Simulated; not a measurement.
## The vacancy V_F in KF (Fm-3m) at charge 0

One charge state (0) of a vacancy in KF (Fm-3m), run in a cell of 54 host atoms with 1 F taken out.

Main program and level: unnamed code; plane-wave PAW DFT, PBEsol; relaxation and single points of a defect supercell.

**1. Starting point**

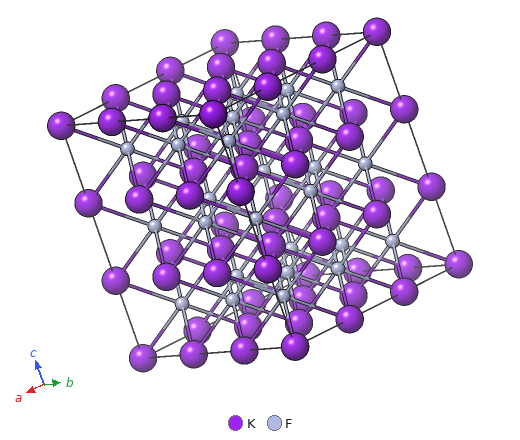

The starting structure, seen from a free direction (potassium purple, fluorine light blue). Bonds to atoms that aren't drawn are left out. Some periodic images of atoms are drawn too.

The cell holds 53 atoms: 27 K and 26 F. Cell: a = 11.262 Å, b = 11.262 Å, c = 11.262 Å, α = 60.0°, β = 60.0°, γ = 60.0°. It derives from KF (space group Fm-3m). Nearest the centre at fractional (0.500, 0.500, 0.500): K28 at 2.65 Å, K32 at 2.65 Å, K44 at 2.65 Å, K34 at 2.65 Å, K50 at 2.65 Å, K46 at 2.65 Å, F12 at 3.75 Å, F24 at 3.75 Å.

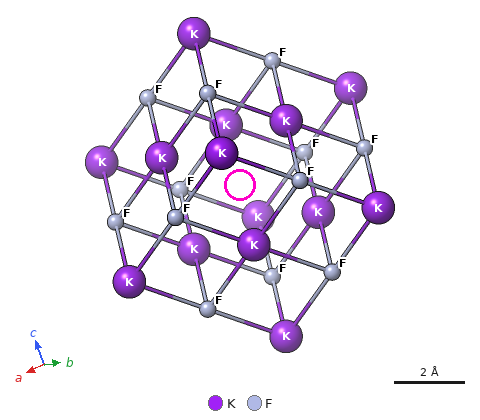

The atoms within 5 Å of the centre. A ring marks the centre wherever it is empty.

The host's dielectric constants go in as inputs: 2.02 for the electrons alone, 6.21 with the ions, from a response run on this crystal (DFPT, PBEsol) at that run's own cell.

The cell's shortest repeat is 11.3 Å.

The run is spin-polarised, with the moment locked to 1 μB.

**2. Geometry, PBEsol**

Each atom starts 0.05 Å or so off its site in a random direction: a symmetric start keeps its symmetry, and would miss off-centre moves and Jahn–Teller distortions. Forces are taken at one point at (¼, ¼, ¼). The electron count is odd, so at least one spin is unpaired; this run locks the moment at 1 μB.

Input file q0_M1.relax/input.yaml:

```yaml
crystal:
  lattice:
    - [0.0, 7.9632402, 7.9632402]
    - [7.9632402, 0.0, 7.9632402]
    - [7.9632402, 7.9632402, 0.0]
  atoms:
    - { symbol: K, position: [0.0, 0.0, 0.0] }
    - { symbol: F, position: [0.16666667, 0.16666667, 0.16666667] }
    - { symbol: K, position: [0.0, 0.0, 0.33333333] }
    - { symbol: F, position: [0.16666667, 0.16666667, 0.5] }
    - { symbol: K, position: [0.0, 0.0, 0.66666667] }
    - { symbol: F, position: [0.16666667, 0.16666667, 0.83333333] }
    - { symbol: K, position: [0.0, 0.33333333, 0.0] }
    - { symbol: F, position: [0.16666667, 0.5, 0.16666667] }
    - { symbol: K, position: [0.0, 0.33333333, 0.33333333] }
    - { symbol: F, position: [0.16666667, 0.5, 0.5] }
    - { symbol: K, position: [0.0, 0.33333333, 0.66666667] }
    - { symbol: F, position: [0.16666667, 0.5, 0.83333333] }
    - { symbol: K, position: [0.0, 0.66666667, 0.0] }
    - { symbol: F, position: [0.16666667, 0.83333333, 0.16666667] }
    - { symbol: K, position: [0.0, 0.66666667, 0.33333333] }
    - { symbol: F, position: [0.16666667, 0.83333333, 0.5] }
    - { symbol: K, position: [0.0, 0.66666667, 0.66666667] }
    - { symbol: F, position: [0.16666667, 0.83333333, 0.83333333] }
    - { symbol: K, position: [0.33333333, 0.0, 0.0] }
    - { symbol: F, position: [0.5, 0.16666667, 0.16666667] }
    - { symbol: K, position: [0.33333333, 0.0, 0.33333333] }
    - { symbol: F, position: [0.5, 0.16666667, 0.5] }
    - { symbol: K, position: [0.33333333, 0.0, 0.66666667] }
    - { symbol: F, position: [0.5, 0.16666667, 0.83333333] }
    - { symbol: K, position: [0.33333333, 0.33333333, 0.0] }
    - { symbol: F, position: [0.5, 0.5, 0.16666667] }
    - { symbol: K, position: [0.33333333, 0.33333333, 0.33333333] }
    - { symbol: K, position: [0.33333333, 0.33333333, 0.66666667] }
    - { symbol: F, position: [0.5, 0.5, 0.83333333] }
    - { symbol: K, position: [0.33333333, 0.66666667, 0.0] }
    - { symbol: F, position: [0.5, 0.83333333, 0.16666667] }
    - { symbol: K, position: [0.33333333, 0.66666667, 0.33333333] }
    - { symbol: F, position: [0.5, 0.83333333, 0.5] }
    - { symbol: K, position: [0.33333333, 0.66666667, 0.66666667] }
    - { symbol: F, position: [0.5, 0.83333333, 0.83333333] }
    - { symbol: K, position: [0.66666667, 0.0, 0.0] }
    - { symbol: F, position: [0.83333333, 0.16666667, 0.16666667] }
    - { symbol: K, position: [0.66666667, 0.0, 0.33333333] }
    - { symbol: F, position: [0.83333333, 0.16666667, 0.5] }
    - { symbol: K, position: [0.66666667, 0.0, 0.66666667] }
    - { symbol: F, position: [0.83333333, 0.16666667, 0.83333333] }
    - { symbol: K, position: [0.66666667, 0.33333333, 0.0] }
    - { symbol: F, position: [0.83333333, 0.5, 0.16666667] }
    - { symbol: K, position: [0.66666667, 0.33333333, 0.33333333] }
    - { symbol: F, position: [0.83333333, 0.5, 0.5] }
    - { symbol: K, position: [0.66666667, 0.33333333, 0.66666667] }
    - { symbol: F, position: [0.83333333, 0.5, 0.83333333] }
    - { symbol: K, position: [0.66666667, 0.66666667, 0.0] }
    - { symbol: F, position: [0.83333333, 0.83333333, 0.16666667] }
    - { symbol: K, position: [0.66666667, 0.66666667, 0.33333333] }
    - { symbol: F, position: [0.83333333, 0.83333333, 0.5] }
    - { symbol: K, position: [0.66666667, 0.66666667, 0.66666667] }
    - { symbol: F, position: [0.83333333, 0.83333333, 0.83333333] }
  host:
    repeats: [3, 3, 3]
    atoms:
      - { symbol: K, position: [0.0, 0.0, 0.0] }
      - { symbol: F, position: [0.5, 0.5, 0.5] }
basis:
  ecutwfc: 420
  xc_grid: 2
hamiltonian:
  xc: pbesol
  pseudopotentials: { kind: paw, paw: { folder: soft_1 }, xc_functional: pbe }
kpoints:
  mp_grid: { grid: [1, 1, 1], shift: [0.25, 0.25, 0.25] }
magnetization:
  spin_polarized: true
  initial_magnetization: 1
  spin_locking: { lock_magnetization: hard }
scf:
  occupations: { method: fixed }
  max_iter: 100
output:
  forces: true
  charged_corrections:
    epsilon: 2.02
    static_epsilon: 6.21
    defect_position: [0.5, 0.5, 0.5]
relax:
  f_tol: 0.02
  max_steps: 80
  random_displacement: { amplitude: 0.05, seed: 7424 }
checkpoint:
  write: "../q0_M1.relax.run"
  compress: false
  write_wavefunctions: true
  write_every: 100000
```

Command:

```console
> dft run input.yaml --threads 4 --pin off --max-ram 7536MiB --backend cpu --events-out ev --progress --plain --runs-dir out
```

Numbers of over 12 decimals in the logs are rounded to 6 here.

What it wrote:

```text
[... repeated set-up lines and file paths are left out, and long positions are rounded to six places ...]
Engine: dft, x86_64-unknown-linux-gnu
Pseudopotentials: kind: paw
Pseudopotential: K, paw, valence charge 9, recommended cutoff 420 eV (normal), soft_1/K.paw
Pseudopotential: F, paw, valence charge 7, recommended cutoff 420 eV (normal), soft_1/F.paw
Functional definition: PBEsol
  exchange = pbesol_x
  correlation = pbesol_c
Crystal: 53 atoms, lattice volume = 1009.949 Å³
Basis set: ecut = 420 eV, 19795 PW (Γ), exchange–correlation on 160×160×160 points (8 copies of the dense FFT grid, shifted against one another)
Bands: 266, of which v1, the nominal top of the filled ones, is band 213 counted from 1 (212 counted from 0)
Symmetry: 1 space group operations
k-points: 1
Non-local potential: K, projectors of the file, l = 0: 3, l = 1: 2, l = 2: 2
Non-local potential: F, projectors of the file, l = 0: 2, l = 1: 2, l = 2: 1
PAW form: soft (Blöchl's): semilocal exchange-correlation on the pseudo side does not see the compensation charge
PAW frozen core: K, regenerated for the run's functional, and the local potential with it (the file was generated under x = pbe(κ = 0.804, μ = 0.219515), c = pbe(β = 0.066725))
PAW frozen core: F, regenerated for the run's functional, and the local potential with it (the file was generated under x = pbe(κ = 0.804, μ = 0.219515), c = pbe(β = 0.066725))
PAW one-centre angular grid: K, 110 points (default); XC on 64 Gauss nodes
PAW one-centre angular grid: F, 110 points (default); XC on 64 Gauss nodes
Initial density: superposition of atomic densities (chi_scale 0.1, normalization cell, long waves kept (reshape's long-wave potential 0.42 eV rms))
Starting moments: Σ|m| = 1 μB on 53 of 53 sites
Initial wavefunctions: pseudopotential atomic-orbital guess
Functional: x = pbesol(κ = 0.804, μ = 0.123457), c = pbesol(β = 0.046)
SCF iter   1: F=—  HF=-61907.867304 eV  |F-HF|=—  |Δ(HF+E_count)|=         —  Δρ=1.12e-1 (↑1.10e-1 ↓1.12e-1)  dr2=4.53e2  dr2_m=1.52e-1  M=1.000 μB ∫|m|=1.068 μB  β_m=0.30  ethr=3.10e-3  ⟨swp⟩=6.0  Hψ=1546  notcnv=0  defer=100
preconditioner: auto → Resta (q_TF=auto, 2.362 Å⁻¹)  ε∞=3.2  [insulator: Δε(μ)=0.028 eV  Ē_g=15.008 eV  n_scr=228 (ndim 8)  ℏωp=22.5 eV  f_vac=0.000  ε∞_Penn≈3.2]
spin=Collinear: Resta preconditioning applied to the charge; magnetization (m = ρ↑ − ρ↓) channel mixes plain (no charge-response kernel on spin).
SCF iter   2: F=—  HF=-61817.584159 eV  |F-HF|=—  |Δ(HF+E_count)|=    9.03e1  Δρ=1.95e-2 (↑1.91e-2 ↓1.95e-2)  dr2=2.09e1  dr2_m=6.26e-2  M=1.000 μB ∫|m|=1.041 μB  β_m=0.32  ethr=3.10e-3  ⟨swp⟩=4.5  Hψ=1179  notcnv=0  defer=99
SCF iter   3: F=—  HF=-61813.450822 eV  |F-HF|=—  |Δ(HF+E_count)|=    4.13e0  Δρ=1.28e-2 (↑1.22e-2 ↓1.28e-2)  dr2=8.25e0  dr2_m=2.98e-2  M=1.000 μB ∫|m|=1.028 μB  β_m=0.59  ethr=3.10e-3  ⟨swp⟩=3.0  Hψ=1000  notcnv=0  defer=100
SCF iter   4: F=—  HF=-61811.756378 eV  |F-HF|=—  |Δ(HF+E_count)|=    1.69e0  Δρ=4.71e-3 (↑4.46e-3 ↓4.71e-3)  dr2=5.63e-1  dr2_m=6.75e-4  M=1.000 μB ∫|m|=1.013 μB  β_m=0.63  ethr=1.94e-3  ⟨swp⟩=2.5  Hψ=940  notcnv=0  defer=101
SCF iter   5: F=—  HF=-61811.844388 eV  |F-HF|=—  |Δ(HF+E_count)|=   8.80e-2  Δρ=2.20e-3 (↑2.20e-3 ↓2.19e-3)  dr2=1.35e-1  dr2_m=2.08e-4  M=1.000 μB ∫|m|=1.013 μB  β_m=0.64  ethr=1.32e-4  ⟨swp⟩=3.5  Hψ=901  notcnv=0  defer=103
SCF iter   6: F=—  HF=-61811.904070 eV  |F-HF|=—  |Δ(HF+E_count)|=   5.97e-2  Δρ=4.15e-4 (↑4.10e-4 ↓4.15e-4)  dr2=8.18e-3  dr2_m=2.26e-5  M=1.000 μB ∫|m|=1.014 μB  β_m=0.82  ethr=3.17e-5  ⟨swp⟩=3.0  Hψ=812  notcnv=0  defer=103
SCF iter   7: F=—  HF=-61811.923835 eV  |F-HF|=—  |Δ(HF+E_count)|=   1.98e-2  Δρ=1.17e-4 (↑1.10e-4 ↓1.17e-4)  dr2=6.22e-4  dr2_m=1.67e-6  M=1.000 μB ∫|m|=1.014 μB  β_m=0.91  ethr=1.92e-6  ⟨swp⟩=2.5  Hψ=857  notcnv=0  defer=103
SCF iter   8: F=—  HF=-61811.924671 eV  |F-HF|=—  |Δ(HF+E_count)|=   8.36e-4  Δρ=6.05e-5 (↑5.96e-5 ↓6.05e-5)  dr2=1.02e-4  dr2_m=2.61e-7  M=1.000 μB ∫|m|=1.014 μB  β_m=0.86  ethr=1.46e-7  ⟨swp⟩=2.5  Hψ=768  notcnv=0  defer=103
SCF iter   9: F=—  HF=-61811.924699 eV  |F-HF|=—  |Δ(HF+E_count)|=   2.81e-5  Δρ=3.75e-5 (↑3.75e-5 ↓3.74e-5)  dr2=3.38e-5  dr2_m=5.61e-8  M=1.000 μB ∫|m|=1.014 μB  β_m=0.74  ethr=2.39e-8  ⟨swp⟩=2.0  Hψ=799  notcnv=0  defer=103
SCF iter  10: F=-61811.924700 eV  HF=-61811.924700 eV  |F-HF|=4.63e-7  |Δ(HF+E_count)|=   5.03e-7  Δρ=5.53e-6 (↑5.53e-6 ↓5.17e-6)  dr2=9.65e-7  dr2_m=5.70e-9  M=1.000 μB ∫|m|=1.014 μB  ethr=2.35e-9  ⟨swp⟩=1.0  Hψ=1339  notcnv=0
SCF 1 converged in 10 iterations: F = -61811.924700 eV  dr2 = 9.65e-7
  greatest PAW one-centre occupation: 0.987 electrons in one spin orbital (limit 2), on the K atom at site 27 (counted from 0), in its partial waves of l = 0
relax step   1: F+E_penalty+E_count = -61811.92470033 eV  Δ(F+E_penalty+E_count) = +0.000e0 eV  max|allowed force component| = 3.299e-1 eV/Å  Δτ_max = 0.0000 Å  (10 SCF iters, dr2 threshold 1.00e-5 eV, accepted)
[... the SCF cycles and remarks between the steps are left out from here to the last step ...]
relax step   2: F+E_penalty+E_count = -61812.06973088 eV  Δ(F+E_penalty+E_count) = -1.450e-1 eV  max|allowed force component| = 3.126e-1 eV/Å  Δτ_max = 0.1949 Å  (8 SCF iters, dr2 threshold 6.80e-6 eV, accepted)
relax step   3: F+E_penalty+E_count = -61812.16041382 eV  Δ(F+E_penalty+E_count) = -9.068e-2 eV  max|allowed force component| = 9.369e-3 eV/Å  Δτ_max = 0.0879 Å  (7 SCF iters, dr2 threshold 6.11e-6 eV, accepted)
iter 1 solved again at ethr=3.18e-10 eV; its pass at ethr=3.10e-3 eV (dr2=1.35e-6 eV) is discarded
SCF iter   1: F=—  HF=-61812.160416 eV  |F-HF|=—  |Δ(HF+E_count)|=         —  Δρ=6.83e-6 (↑6.18e-6 ↓6.83e-6)  dr2=1.35e-6  dr2_m=5.40e-9  M=1.000 μB ∫|m|=1.014 μB  β_m=0.30  ethr=3.18e-10  ⟨swp⟩=1.0  Hψ=1370  notcnv=0  defer=103
SCF iter   2: F=—  HF=-61812.160415 eV  |F-HF|=—  |Δ(HF+E_count)|=   8.72e-7  Δρ=2.74e-6 (↑2.31e-6 ↓2.74e-6)  dr2=3.84e-7  dr2_m=3.23e-9  M=1.000 μB ∫|m|=1.014 μB  β_m=0.41  ethr=3.18e-10  ⟨swp⟩=2.0  Hψ=670  notcnv=0  defer=103
SCF iter   3: F=—  HF=-61812.160415 eV  |F-HF|=—  |Δ(HF+E_count)|=   6.12e-7  Δρ=1.31e-6 (↑1.21e-6 ↓1.31e-6)  dr2=1.34e-7  dr2_m=1.02e-9  M=1.000 μB ∫|m|=1.014 μB  β_m=0.70  ethr=9.04e-11  ⟨swp⟩=2.0  Hψ=723  notcnv=0  defer=103
SCF iter   4: F=-61812.160415 eV  HF=-61812.160415 eV  |F-HF|=1.15e-8  |Δ(HF+E_count)|=   1.62e-7  Δρ=2.01e-7 (↑1.71e-7 ↓2.01e-7)  dr2=2.94e-9  dr2_m=3.43e-11  M=1.000 μB ∫|m|=1.014 μB  ethr=2.35e-11  ⟨swp⟩=3.5  Hψ=1336  notcnv=0
SCF 4 converged in 4 iterations: F = -61812.160415 eV  dr2 = 2.94e-9
relax step   4: F+E_penalty+E_count = -61812.16041467 eV  Δ(F+E_penalty+E_count) = -8.467e-7 eV  max|allowed force component| = 9.406e-3 eV/Å  Δτ_max = 0.0000 Å  (4 SCF iters, accepted)
NSCF: frozen V_eff on 1 k-points
the search or the solves at the SCF's close seem to have found levels that the self-consistency loop had missed (the run counts 4). By its estimate they hold under 1e-12 electrons; where the run keeps them, the occupations were computed again with them
SCF converged after 4 iterations
Magnetization: 1.0000 μB (213.0000 up, 212.0000 down)
Absolute magnetization: 1.0164 μB (∫|ρ↑−ρ↓|, with the PAW one-centre terms)
Spin contamination: 0.0003 ħ² per cell (⟨S²⟩ above its minimum at these occupations)
Per-site moments (μB) at R_I (Å): [(0.000567459, 1.084836), (0.000207416, 1.093792), (0.000555625, 1.092184), [... 50 left out ...]
Free energy (F): -61812.160415 eV
Harris-Foulkes:  -61812.160415 eV  (|F-HF|=1.15e-8)
Internal energy: -61812.160415 eV  (E = F + TS)
E sigma→0 (E₀):  -61812.160415 eV
Fermi energy:    6.547402 (↑ 6.547402, ↓ 1.391870) eV
--- Per-component energies (eV) ---
  E_band       = -3323.276768
  E_kinetic    = 12038.660167
  E_local      = -29880.965817  (includes V_loc(G=0)·N_el)
  E_nonlocal   = 2637.529497
  E_hartree    = 10792.861689
  E_xc         = -5614.256117
  E_vxc        = -7018.558107  (∫ρ·V_xc dr)
  E_paw        = -25718.359256  (= ΣΔE_a)
  E_vpaw       = -2685.684496  (= ΣTr[D̂ρ^β])
  E_aug_tail   = 0.018012  (compensation charges beyond the density's cutoff)
  E_ewald      = -26071.665001
  E_core_change = 4.016412  (= ΣΔE_core)
  E_smearing   = -0.000000  (= −TS)
  E_closure    = -0.000000  (closes the sum)
  Σ components = -61812.160415   (vs F -61812.160415, Δ=0.00e0)
--- Forces (eV/Å), atoms counted from 1 ---
  atom   1  K     -0.00018559     0.00069319     0.00144367
  atom   2  F     -0.00072562    -0.00157957    -0.00186289
  [... 9 atoms left out ...]
  atom  12  F     -0.00464965    -0.00361097     0.00460101
  [... 3 atoms left out ...]
  atom  16  F     -0.00445980    -0.00435883    -0.00307346
  [... 11 atoms left out ...]
  atom  28  K      0.00184322    -0.00145971    -0.00617706
  atom  29  F     -0.00826625    -0.00335597    -0.00058529
  [... 1 atom left out ...]
  atom  31  F     -0.00157520     0.00441136    -0.00603779
  atom  32  K     -0.00064243    -0.00370896     0.00508610
  [... 1 atom left out ...]
  atom  34  K      0.00361449     0.00240113     0.00166457
  [... 9 atoms left out ...]
  atom  44  K     -0.00298498    -0.00819778    -0.00064696
  [... 1 atom left out ...]
  atom  46  K      0.00641197     0.00805981     0.00492483
  [... 3 atoms left out ...]
  atom  50  K      0.00272658    -0.00253237     0.00236020
  [... 3 atoms left out ...]
  max |Σ_I F_I| component: 5.13e-6 eV/Å
--- Band table (eV) ---
  k-point 0 ↑: bands = ["-24.5130", "-24.4838", "-24.4793", "-24.4770", [... 258 left out ...] "11.8473", "11.9002", "11.9019", "11.9585"]
  k-point 0 ↓: bands = ["-24.4983", "-24.4672", "-24.4615", "-24.4593", [... 258 left out ...] "11.8781", "11.9291", "11.9308", "11.9794"]
--- Relaxed structure (4 steps of the walk, 4 accepted, 0 SCFs on fresh bases) ---
  F+E_penalty+E_count = -61812.16041467 eV   max|allowed force component| = 9.406e-3 eV/Å
  atoms:
    - { symbol: K, position: [-0.000128, 0.000484, -9.447082662321371e-5] }
    - { symbol: F, position: [0.166423, 0.166955, 0.166421] }
    [... 9 atoms left out ...]
    - { symbol: F, position: [0.165621, 0.500360, 0.834394] }
    [... 3 atoms left out ...]
    - { symbol: F, position: [0.166021, 0.834591, 0.500012] }
    [... 11 atoms left out ...]
    - { symbol: K, position: [0.327064, 0.327520, 0.672816] }
    - { symbol: F, position: [0.499882, 0.500587, 0.834239] }
    [... 1 atom left out ...]
    - { symbol: F, position: [0.499993, 0.834853, 0.165479] }
    - { symbol: K, position: [0.327068, 0.673178, 0.327028] }
    [... 1 atom left out ...]
    - { symbol: K, position: [0.326947, 0.673336, 0.672917] }
    [... 9 atoms left out ...]
    - { symbol: K, position: [0.672951, 0.327260, 0.327254] }
    [... 1 atom left out ...]
    - { symbol: K, position: [0.672756, 0.327324, 0.672726] }
    [... 3 atoms left out ...]
    - { symbol: K, position: [0.672898, 0.673299, 0.327033] }
    [... 3 atoms left out ...]
```

Run time: 1.9 min. Hardware: 4 threads of Intel Xeon Platinum 8259CL at 2.50GHz (Skylake/Cascade Lake), shared host; peak memory 3 GiB; 7.3 min of CPU time.

The steps of the relaxation:

```tsv
step	energy less that of the first step (eV)	largest force component (eV/Å)
1	0.0000	0.3299
2	-0.1450	0.3126
3	-0.2357	0.0094
4	-0.2357	0.0094
```

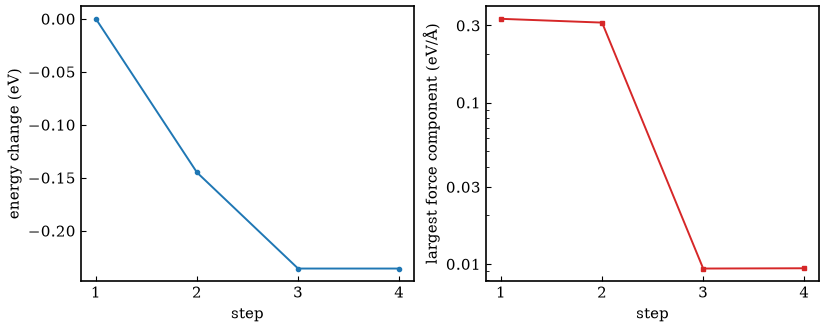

Energy and largest force along the relaxation.

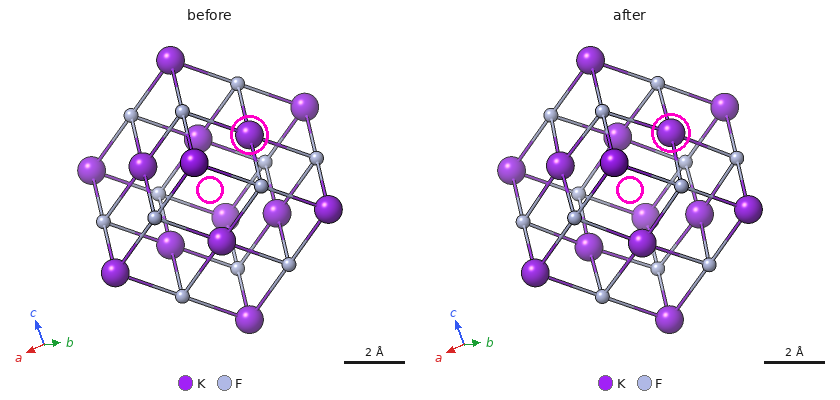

Before and after: the atoms that start within 5 Å of the centre. K34, which moves most, is ringed if it is among them. A ring with no atom in it marks the empty centre.

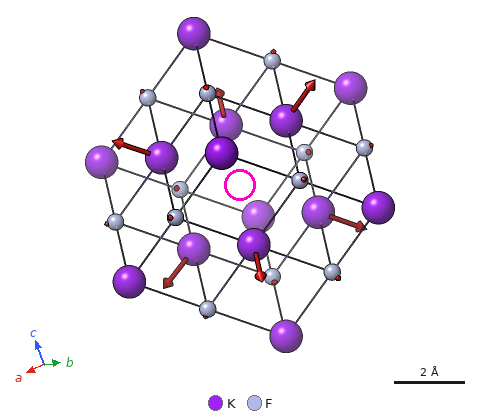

Displacements in the relaxation from the typed sites near the centre, exaggerated, the mean shift taken out; the longest in the cell stands for 0.10 Å. A ring marks the centre wherever it is empty.

The atoms that moved most (Å, from the sites as typed, ahead of the random displacement, the mean shift of all atoms taken out):

```tsv
atom	dx	dy	dz	length
K34	0.100	0.000	-0.001	0.100
K44	-0.100	0.003	-0.001	0.100
K50	0.000	0.001	0.099	0.099
K28	0.000	0.001	-0.099	0.099
K32	-0.001	-0.099	-0.001	0.099
K46	-0.002	0.098	-0.002	0.098
F41	0.000	0.024	0.005	0.025
F49	0.003	0.000	0.024	0.025
```

The largest force component ends at 0.0094 eV/Å, within the tolerance of 0.02 eV/Å. The energy fell by 0.24 eV, counted from the randomly displaced start.

The atoms nearest to the centre after the run:

```tsv
atom	distance (Å)
K28	2.751
K46	2.751
K44	2.751
K32	2.755
K50	2.757
K34	2.757
F24	3.760
F22	3.761
F43	3.762
F39	3.762
F10	3.764
F16	3.765
F45	3.766
F26	3.766
F12	3.766
F29	3.767
```

(Part 1 of 2 ends here.)

[Logs are printed without paths, hosts, clocks, repeated set-up lines and the standing remarks that a program may print on its own settings, such as how far it seeks lower states.]

[Hosts, paths, dates, database ids (printed as entryN), source tags and the programs' standing remarks are cut or masked in the printed files.]

[A defect's name tells the site on which it was built; relaxed atoms can leave that site.]

[For some hosts the program warned that the k-mesh of the response run may be too coarse for force constants and the static dielectric constant; such warnings are not shown here.]
